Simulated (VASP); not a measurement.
# Electronic density of states of BaZrO₃

BaZrO₃ (space group Pm3̄m, No. 221); a = 4.212 Å. A PBE calculation by VASP (7 × 7 × 7 k-points). The curves are smoothed (Gaussian, σ = 0.1 eV). Projections count the spheres around the atoms, so they don't add up to the total; percentages are shares of the projected part. Zero is the top of the valence band.

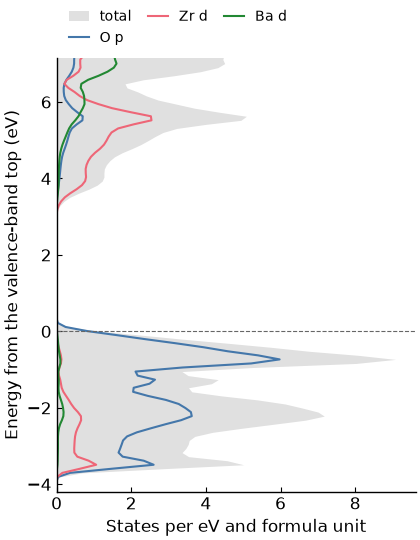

## Questions

1. Where in the plot is the highest peak of filled states, and what makes it?
2. Read off the gap.
3. What are the highest filled states made of?
4. What are the lowest empty states made of?

## Answers

1. Near −0.7 eV; nearly all O p (94 %).
2. About 3.2 eV.
3. Nearly all O p (95 %), counted over the uppermost 1 eV.
4. Mainly Zr d (84 %), counted over 1.5 eV from the edge.

PBE as a rule gives too small a gap.

Cost of the run (VASP, SCF and DOS, PBE+D3(BJ), BaZrO3, 5 atoms, k-mesh 7×7×7, cutoff 520 eV): 31 s of wall time on 4 MPI ranks of AMD EPYC 7R13 (Zen 3), shared host.
